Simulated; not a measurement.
# interstitial Si in SiO2: molecular dynamics, part 2 of 3

Aim: see whether the interstitial stays in its void or moves on. The start is relaxed first. Runs: 140 steps of 1.5 fs under a Langevin thermostat at 900 K; 210 steps of 1 fs at constant energy, with velocities drawn for 1260 K. The host cell (P4_2/mnm) has 24 atoms; the extra atom is the last.

DFT PBE, plane waves, PAW, scalar-relativistic, no spin polarisation. Earlier steps stand in the parts before.

**5. The output, continued: dynamics from the start**

The log, continued, shortened:

```text
md step    10: t =    15.00 fs  T =   714.7 K  F+E_penalty+E_count = -14806.59188039 eV  E_kin = 2.309647 eV  (8 SCF iters)
[...]
md step    26: t =    39.00 fs  T =   884.5 K  F+E_penalty+E_count = -14806.02358374 eV  E_kin = 2.858194 eV  (7 SCF iters)
[...]
md step    42: t =    63.00 fs  T =   690.2 K  F+E_penalty+E_count = -14806.42431425 eV  E_kin = 2.230526 eV  (7 SCF iters)
[...]
  atom   3  O     -1.91418756    -0.64926638    -3.58640815
  atom   4  O      0.35402142    -1.53764113     1.27788186
  atom   5  O      0.29996696    -2.23380295     2.18883918
  atom   6  O     -0.37952195     0.68213324     1.07973610
  atom   7  Si     0.12752767     0.43383682    -2.46566970
  atom   8  Si    -1.46908646    -1.52517167     0.62873652
[...]
--- MD trajectory: 140 steps, t = 0.0 → 210.0 fs ---
  final state: T = 1050.8 K   F+E_penalty+E_count = -14805.72053021 eV   E_kin = 3.395688 eV
```

Wall time 17 min (1 thread of Arm Neoverse V1, shared host); peak memory 0.51 GiB.

**6. Frames and traces**

The trajectory, every 11 steps (energies from step 0); msd is the mean square displacement from the start, the centre of mass held:

| time (fs) | T (K) | potential energy change (meV/atom) | msd O (Å²) | msd Si (Å²) |
| --- | --- | --- | --- | --- |
| 0.0 | 864 | 0.0 | 0.000 | 0.000 |
| 16.5 | 779 | 78.9 | 0.011 | 0.006 |
| 33.0 | 891 | 112.5 | 0.013 | 0.007 |
| 49.5 | 745 | 62.6 | 0.010 | 0.005 |
| 66.0 | 884 | 76.7 | 0.018 | 0.010 |
| 82.5 | 947 | 110.7 | 0.021 | 0.019 |
| 99.0 | 1049 | 132.1 | 0.024 | 0.020 |
| 115.5 | 1332 | 109.0 | 0.019 | 0.011 |
| 132.0 | 875 | 154.3 | 0.023 | 0.013 |
| 148.5 | 816 | 104.3 | 0.018 | 0.015 |
| 165.0 | 773 | 102.4 | 0.012 | 0.012 |
| 181.5 | 1136 | 96.9 | 0.013 | 0.005 |
| 198.0 | 848 | 115.3 | 0.020 | 0.007 |
| 210.0 | 1051 | 106.4 | 0.018 | 0.009 |

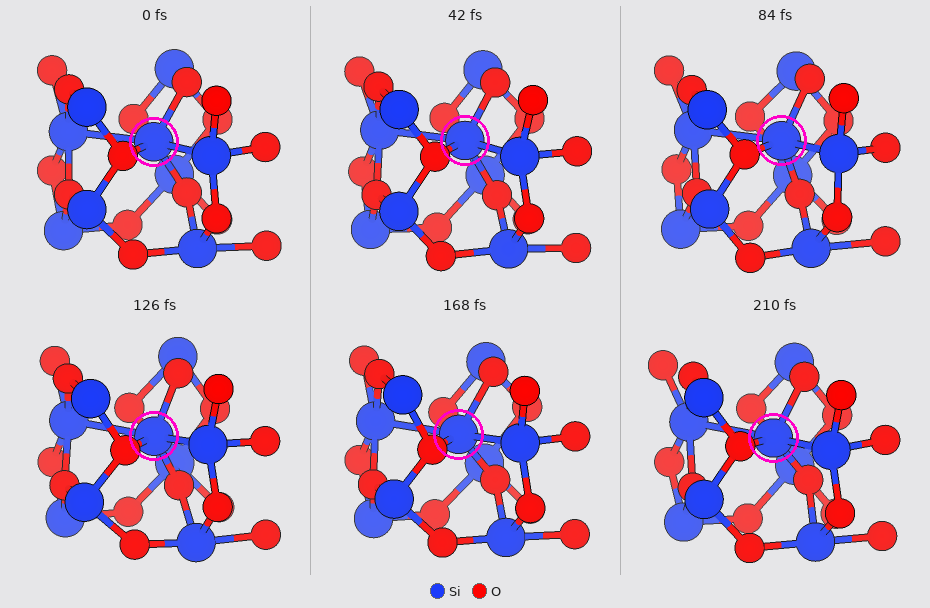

Six frames of the run, seen slightly off an axis. Each atom of the cell is drawn once, at one copy chosen for all pictures, so bonds across the cell's faces may be missing. Atoms are followed across the cell's faces. Sticks are the contacts of the first frame, kept unless stretched by 40 %.

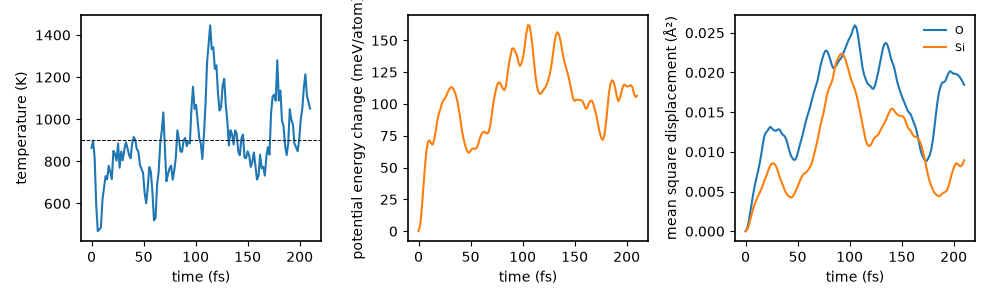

Time series of the run, each on its own scale. The dashed line is the set temperature.

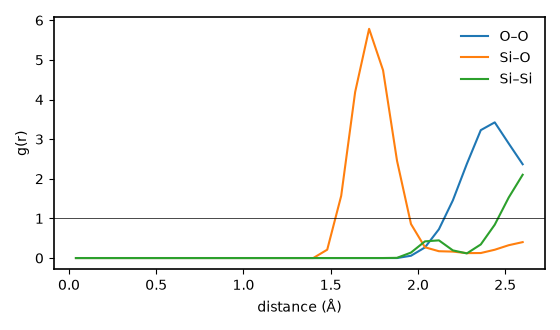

Pair distribution functions over the second half of the run, in bins of 0.08 Å, lightly smoothed, out to 2.7 Å.

First peaks of g(r) that rise above 1 (not always the tallest), and, where a minimum follows, the mean number of second-named atoms round a first-named one up to the next minimum:

| pair | peak (Å) | height | minimum (Å) | neighbours |
| --- | --- | --- | --- | --- |
| Si–O | 1.72 | 5.8 | 2.28 | 5.6 |

**7. Positions and forces**

Extended XYZ, with forces in eV/Å:

```xyz
25
Lattice="-4.152 -4.152 0.000 4.152 -4.152 0.000 0.000 0.000 5.318" Properties=species:S:1:pos:R:3:forces:R:3 pbc="T T T" time_fs=52.5 T=601 dE=1.6278
Si   -0.148   -4.074   -0.055   -1.080    0.634    1.162
Si    2.108   -2.112    1.318    0.692    0.798    0.572
O     1.221   -2.898    0.116   -0.302    0.302   -1.484
O     0.897   -0.838    1.327    0.959   -0.152    0.790
O    -1.199   -5.463   -0.072   -1.598   -0.324    1.494
O     3.505   -3.168    1.269   -0.237   -1.091    0.349
Si   -0.040   -4.171    2.541   -1.088    0.539    0.886
Si    2.097   -2.284    4.009    0.733    0.761   -0.320
O     1.185   -2.889    2.662    0.556    0.515   -1.498
O     1.003   -0.765    4.020   -0.993   -1.209   -0.980
O    -1.264   -5.442    2.608    0.026   -0.502   -0.141
O     4.157   -2.991    3.925   -1.277    0.046    1.517
Si    0.209    0.015    0.069    2.172    2.492    0.177
Si   -1.943   -1.946    1.302    0.123    0.101   -1.119
O    -2.588   -2.995    0.146   -0.983   -0.310    0.474
O     0.826   -5.049    1.263   -0.837    2.201    0.309
O    -1.026   -1.057    0.092   -0.921   -1.130    1.272
O    -0.698   -3.146    1.304    0.893   -2.796   -0.068
Si    0.160    0.064    2.629    1.511   -0.096   -2.443
Si   -2.457   -2.541    3.900    1.885   -1.792    0.890
O    -2.760   -2.908    2.351    0.882   -0.575   -0.018
O     0.596   -4.755    4.022    2.241   -0.909   -1.736
O    -1.110   -1.015    2.481    0.224    0.178   -0.333
O    -0.951   -3.434    3.831   -1.039    2.222    1.024
Si    2.360   -4.732    4.013   -2.540    0.098   -0.775
25
Lattice="-4.152 -4.152 0.000 4.152 -4.152 0.000 0.000 0.000 5.318" Properties=species:S:1:pos:R:3:forces:R:3 pbc="T T T" time_fs=105.0 T=883 dE=4.0456
Si   -0.252   -4.148    0.018    1.029   -2.423   -0.546
Si    1.950   -2.118    1.354    3.086   -0.901   -0.660
O     1.154   -2.819    0.018   -1.932   -2.510    0.661
O     0.900   -0.900    1.429   -2.466    2.734   -1.099
O    -1.445   -5.472    0.008    2.100    0.428   -0.410
O     3.527   -3.134    1.238   -0.749   -1.033    0.593
Si   -0.157   -4.072    2.628   -0.495   -3.814   -1.570
Si    2.139   -2.480    3.980   -0.965    3.453    1.112
O     1.123   -3.059    2.590    2.048    1.755   -0.137
O     0.867   -0.929    3.874   -1.159   -0.691    1.560
O    -1.382   -5.532    2.761    1.654   -1.066   -1.861
O     4.227   -3.206    4.006   -2.837    4.334   -0.266
Si    0.172   -0.079    0.064    2.906    0.042    0.102
Si   -2.131   -1.761    1.359    1.266   -2.170   -2.371
O    -2.630   -3.103    0.265   -0.604    1.563   -2.493
O     0.653   -5.040    1.277   -0.386    1.139    0.518
O    -1.195   -1.092    0.224    1.504    1.506   -1.948
O    -0.765   -3.327    1.243   -1.160    1.910    4.569
Si    0.164    0.166    2.537    0.713   -2.837   -0.661
Si   -2.418   -2.623    3.950    1.119   -2.164    3.362
O    -2.727   -2.806    2.373   -0.810   -2.649    2.261
O     0.573   -4.885    4.111    0.899   -0.325   -1.563
O    -1.146   -0.933    2.419   -1.175    0.220    1.894
O    -0.931   -3.517    3.942   -3.373    3.807   -0.148
Si    2.279   -4.787    4.020   -0.212   -0.306   -0.901
25
Lattice="-4.152 -4.152 0.000 4.152 -4.152 0.000 0.000 0.000 5.318" Properties=species:S:1:pos:R:3:forces:R:3 pbc="T T T" time_fs=157.5 T=776 dE=2.5542
Si   -0.231   -4.277    0.073   -0.060    1.521    1.350
Si    2.061   -2.267    1.411   -0.171    0.817   -0.305
O     1.106   -2.832    0.197   -1.647   -1.339   -1.466
O     0.831   -0.825    1.436    3.263   -3.018   -5.412
O    -1.238   -5.606    0.002   -2.066    0.334    0.737
O     3.505   -3.204    1.354   -1.633   -0.536    0.701
Si   -0.273   -4.050    2.703   -0.204   -1.866   -1.202
Si    1.930   -2.199    4.044    0.731   -2.919    0.242
O     0.825   -2.813    2.676    2.282    0.986   -0.425
O     0.867   -0.869    4.074   -0.455    0.605   -0.045
O    -1.459   -5.562    2.691    1.578    1.677    0.674
O     3.896   -3.131    3.885    1.781   -1.293    2.062
Si    0.119   -0.064    0.080    1.104    3.094    0.528
Si   -2.047   -1.976    1.357    0.042    1.228   -0.197
O    -2.883   -2.908    0.243    0.742   -0.119   -0.999
O     0.708   -4.949    1.342    0.927   -1.033    1.300
O    -1.211   -0.944    0.191   -2.007   -2.564   -0.383
O    -0.927   -3.430    1.345   -1.320    1.506   -1.678
Si    0.214   -0.035    2.588   -3.515    2.840    3.199
Si   -2.453   -2.560    4.017   -1.832    0.046    0.355
O    -2.756   -3.011    2.473    1.228    1.460    0.267
O     0.437   -4.785    3.984   -0.005   -1.415   -0.222
O    -1.160   -1.042    2.510   -1.061   -0.664    0.617
O    -1.090   -3.430    4.076    0.133    0.336    0.576
Si    2.083   -4.638    3.967    2.167    0.316   -0.274
25
Lattice="-4.152 -4.152 0.000 4.152 -4.152 0.000 0.000 0.000 5.318" Properties=species:S:1:pos:R:3:forces:R:3 pbc="T T T" time_fs=210.0 T=1051 dE=2.6607
Si   -0.282   -4.103    0.038    0.088    0.658   -0.091
Si    1.929   -2.222    1.331    1.908    2.248   -0.381
O     1.165   -2.948    0.131   -1.914   -0.649   -3.586
O     0.761   -0.868    1.255    0.354   -1.538    1.278
O    -1.489   -5.329   -0.111    0.300   -2.234    2.189
O     3.369   -3.293    1.246   -0.380    0.682    1.080
Si   -0.292   -4.114    2.653    0.128    0.434   -2.466
Si    2.091   -2.283    3.965   -1.469   -1.525    0.629
O     1.085   -2.980    2.523   -0.679    0.217    1.788
O     0.706   -0.945    3.894    0.808    0.613    1.148
O    -1.446   -5.491    2.648    0.846    0.214   -1.232
O     4.056   -3.001    3.984   -2.790   -1.543   -1.265
Si    0.113   -0.011   -0.006   -1.789   -0.898    0.708
Si   -2.157   -1.956    1.274    1.444    0.802   -0.818
O    -2.744   -3.067    0.129   -0.404    0.120    2.295
O     0.608   -4.951    1.272    0.649   -2.096    0.966
O    -1.262   -1.106    0.045   -0.417    0.136    0.510
O    -0.863   -3.193    1.308    0.275   -1.102    0.333
Si    0.084   -0.039    2.585   -1.537   -0.219   -2.115
Si   -2.606   -2.681    3.905    2.352   -0.468   -0.626
O    -2.799   -3.061    2.315   -1.144   -0.471    1.521
O     0.395   -4.796    4.002   -0.270    0.272    0.169
O    -1.231   -1.204    2.630    1.152    1.050   -4.358
O    -1.081   -3.411    3.937   -0.839    2.320    0.096
Si    1.995   -4.856    3.882    3.327    2.978    2.231
```

Reading of run 1. Against a set 900 K the second half averages 982 K with a spread of 171 K (in equilibrium 25 atoms would scatter by about 147 K, over a far longer run). The farthest move is 0.29 Å, against a mean nearest distance of 1.7 Å at the start: no atom has changed site so far. The interstitial Si25 strays up to 0.20 Å from where this run began and ends 0.16 Å from it (the host's drift taken out), so it has kept its site.

**8. Run 2**

210 steps of 1 fs at constant energy, with velocities drawn for 1260 K, starting from the last frame of an earlier run, with new velocities.

input.yaml reads:

```yaml
accuracy: low
crystal:
  lattice:
    - [-4.152, -4.152, 0.0]
    - [4.152, -4.152, 0.0]
    - [0.0, 0.0, 5.318]
  atoms:
    - { symbol: Si, position: [0.52816264, 0.46012365, 0.00707824] }
    - { symbol: Si, position: [0.03531776, 0.49991325, 0.25030754] }
    - { symbol: O, position: [0.2147244, 0.49524493, 0.02467291] }
    - { symbol: O, position: [0.01281133, 0.19611937, 0.23596681] }
    - { symbol: O, position: [0.82106628, 0.46246926, -0.02085969] }
    - { symbol: O, position: [-0.00920215, 0.80222439, 0.23435275] }
    - { symbol: Si, position: [0.5306497, 0.46026702, 0.4987881] }
    - { symbol: Si, position: [0.02317363, 0.52675805, 0.74553882] }
    - { symbol: O, position: [0.22818044, 0.48959209, 0.47441523] }
    - { symbol: O, position: [0.02873918, 0.19881125, 0.73226629] }
    - { symbol: O, position: [0.83544535, 0.48711229, 0.49788055] }
    - { symbol: O, position: [-0.12706682, 0.8499431, 0.74921822] }
    - { symbol: Si, position: [-0.01222119, 0.01494411, -0.00121172] }
    - { symbol: Si, position: [0.4953404, -0.02415555, 0.23956911] }
    - { symbol: O, position: [0.69977293, 0.03880678, 0.02427921] }
    - { symbol: O, position: [0.52303955, 0.66934599, 0.23917414] }
    - { symbol: O, position: [0.28523193, -0.01877964, 0.00850422] }
    - { symbol: O, position: [0.48841842, 0.28056618, 0.24587037] }
    - { symbol: Si, position: [-0.00536395, 0.01482444, 0.48604509] }
    - { symbol: Si, position: [0.6367214, 0.00900429, 0.73435557] }
    - { symbol: O, position: [0.70568269, 0.03151628, 0.43536582] }
    - { symbol: O, position: [0.52991768, 0.62513286, 0.75254419] }
    - { symbol: O, position: [0.29314729, -0.00326288, 0.49448413] }
    - { symbol: O, position: [0.54088176, 0.28061291, 0.74039013] }
    - { symbol: Si, position: [0.34442203, 0.82501233, 0.72992807] }
basis:
  ecutwfc: 420.0
kpoints:
  mp_grid: { grid: [2, 2, 2] }
hamiltonian:
  xc: pbe
  pseudopotentials: { kind: paw, paw: { folder: soft_1 } }
scf:
  occupations: { method: fermi_dirac, width: 0.02 }
  lower_state_search: "off"
md:
  timestep: 1
  n_steps: 210
  ensemble: nve
  temperature: 1260.0
  initial_velocities: maxwell_boltzmann
  seed: 483994
```

Started as:

```bash
$ dft run input.yaml --threads 1 --pin off --max-ram 3072MiB --backend cpu --events-out ev --progress --plain --runs-dir out
```

What it wrote, shortened:

```text
Warning: md: disabling space-group detection — thermal motion breaks the input geometry's symmetry, so no spatial operation reduces the k-mesh or symmetrises the density; time reversal is kept, so that k and −k are solved as one point where they differ and the mesh holds both, and exact [...]
Warning: RAYON_NUM_THREADS=1 ignored (pool sized by the plan → 1); use --threads N
[...]
Pseudopotentials: kind: paw
Pseudopotential: Si, paw, valence charge 4, recommended cutoff 420 eV (normal), <dir>
Pseudopotential: O, paw, valence charge 6, recommended cutoff 420 eV (normal), <dir>
Functional definition: PBE
[...]
md step     6: t =     6.00 fs  T =  1147.8 K  F+E_penalty+E_count = -14805.36963511 eV  E_kin = 3.560840 eV  conserved = -14801.80879468 eV  (3 SCF iters)
[...]
md step     9: t =     9.00 fs  T =  1084.4 K  F+E_penalty+E_count = -14805.17182974 eV  E_kin = 3.363953 eV  conserved = -14801.80787713 eV  (3 SCF iters)
[...]
md step    11: t =    11.00 fs  T =  1082.7 K  F+E_penalty+E_count = -14805.16793060 eV  E_kin = 3.358816 eV  conserved = -14801.80911442 eV  (4 SCF iters)
md step    12: t =    12.00 fs  T =  1087.8 K  F+E_penalty+E_count = -14805.18445559 eV  E_kin = 3.374563 eV  conserved = -14801.80989250 eV  (3 SCF iters)
```

**9. The log goes on: dynamics from the last frame of the run before**

Output, continued, shortened:

```text
md step    13: t =    13.00 fs  T =  1091.9 K  F+E_penalty+E_count = -14805.19774249 eV  E_kin = 3.387273 eV  conserved = -14801.81046928 eV  (3 SCF iters)
[...]
md step    27: t =    27.00 fs  T =  1122.6 K  F+E_penalty+E_count = -14805.29290185 eV  E_kin = 3.482650 eV  conserved = -14801.81025161 eV  (3 SCF iters)
[...]
  atom   4  O     -0.45427939    -2.74514915     0.76058223
  atom   5  O     -2.36189941    -5.09739011     1.61561042
  atom   6  O     -0.36470478     1.31787789    -0.50097037
  atom   7  Si    -0.21545127     2.39334165     1.65427205
  atom   8  Si     1.25078556     1.04071466    -0.34065155
[...]
--- MD trajectory: 210 steps, t = 0.0 → 210.0 fs ---
  final state: T = 1157.9 K   F+E_penalty+E_count = -14805.40386942 eV   E_kin = 3.592115 eV
  conserved energy: peak-to-peak 7.144e-3 eV (2.858e-4 eV/atom) over 210.0 fs
```

It took 18 min on 1 thread of Arm Neoverse V1, shared host; peak memory 0.51 GiB.

**10. Frames and traces**

One step in 9; energies are changes from step 0; msd is the mean square displacement from the start, the centre of mass held:

| time (fs) | T (K) | potential energy change (meV/atom) | total energy change (meV/atom) | msd O (Å²) | msd Si (Å²) |
| --- | --- | --- | --- | --- | --- |
| 0.0 | 1260 | 0.0 | 0.00 | 0.000 | 0.000 |
| 9.0 | 1084 | 21.9 | 0.15 | 0.010 | 0.011 |
| 18.0 | 1066 | 24.2 | 0.13 | 0.028 | 0.031 |
| 27.0 | 1123 | 17.1 | 0.06 | 0.047 | 0.042 |
| 36.0 | 905 | 44.2 | 0.13 | 0.068 | 0.042 |
| 45.0 | 962 | 37.1 | 0.08 | 0.079 | 0.039 |
| 54.0 | 1060 | 24.9 | 0.09 | 0.081 | 0.036 |
| 63.0 | 1193 | 8.3 | 0.00 | 0.082 | 0.032 |
| 72.0 | 1016 | 30.4 | 0.15 | 0.087 | 0.031 |
| 81.0 | 935 | 40.4 | 0.12 | 0.085 | 0.033 |
| 90.0 | 909 | 43.7 | 0.13 | 0.075 | 0.038 |
| 99.0 | 972 | 35.9 | 0.07 | 0.064 | 0.039 |
| 108.0 | 1053 | 25.8 | 0.12 | 0.050 | 0.038 |
| 117.0 | 1268 | -0.9 | 0.04 | 0.037 | 0.034 |
| 126.0 | 923 | 42.1 | 0.24 | 0.036 | 0.030 |
| 135.0 | 1214 | 5.7 | -0.02 | 0.030 | 0.026 |
| 144.0 | 1016 | 30.4 | 0.18 | 0.026 | 0.026 |
| 153.0 | 1019 | 30.0 | 0.09 | 0.023 | 0.023 |
| 162.0 | 1135 | 15.6 | 0.09 | 0.024 | 0.018 |
| 171.0 | 1159 | 12.6 | 0.07 | 0.030 | 0.017 |
| 180.0 | 1071 | 23.5 | 0.08 | 0.036 | 0.032 |
| 189.0 | 852 | 50.8 | 0.15 | 0.043 | 0.044 |
| 198.0 | 906 | 44.0 | 0.08 | 0.044 | 0.039 |
| 207.0 | 1147 | 14.0 | 0.01 | 0.036 | 0.026 |
| 210.0 | 1158 | 12.7 | 0.00 | 0.033 | 0.024 |

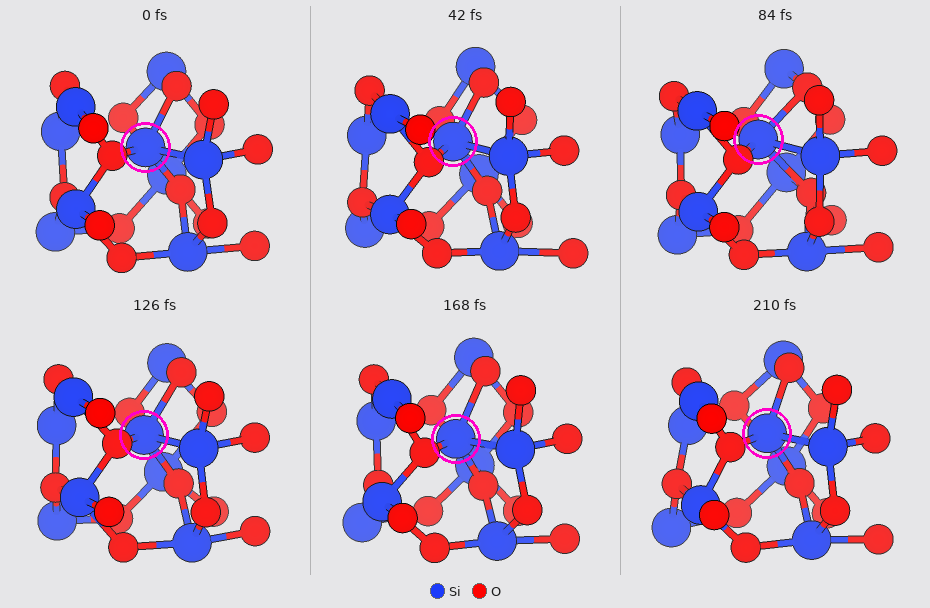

Six frames of the run, seen slightly off an axis. Each atom of the cell is drawn once, at one copy chosen for all pictures, so bonds across the cell's faces may be missing. Atoms are followed across the cell's faces. Sticks are the contacts of the first frame, kept unless stretched by 40 %.

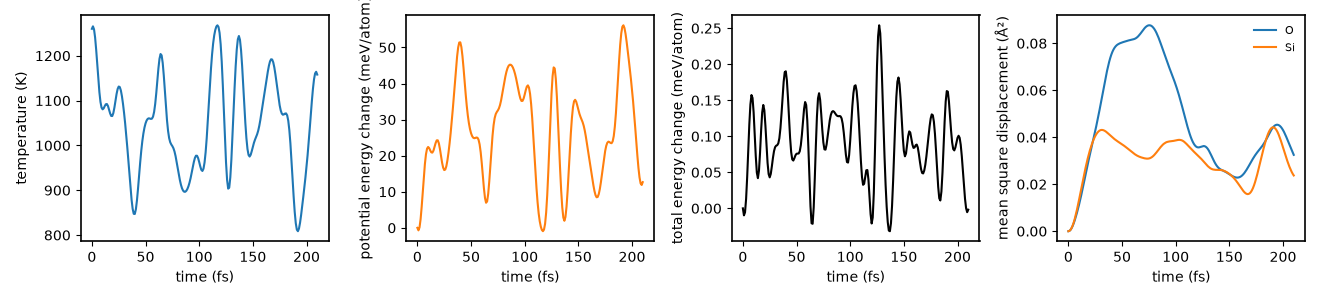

Time series of the run, each on its own scale.

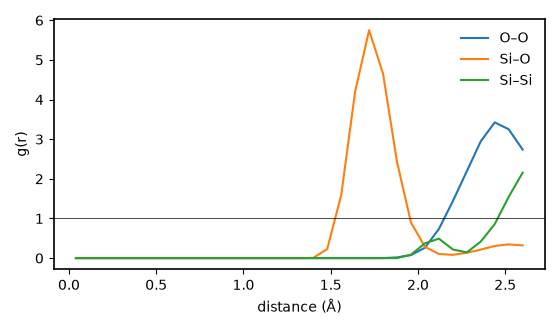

Pair distribution functions over the second half of the run, in bins of 0.08 Å, lightly smoothed, out to 2.7 Å.

First peaks of g(r) that rise above 1 (not always the tallest), and, where a minimum follows, the mean number of second-named atoms round a first-named one up to the next minimum:

| pair | peak (Å) | height | minimum (Å) | neighbours |
| --- | --- | --- | --- | --- |
| Si–O | 1.72 | 5.7 | 2.20 | 5.4 |

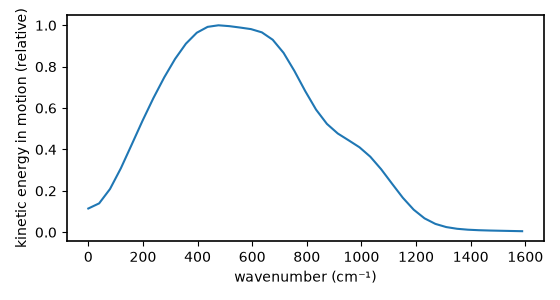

Power spectrum of the mass-weighted velocities; a run of 210 fs resolves no finer than about 320 cm⁻¹.

Maxima of the velocity power spectrum (cm⁻¹, relative height; resolution about 320 cm⁻¹): 480 (100).

(Part 2 of 3 ends here.)
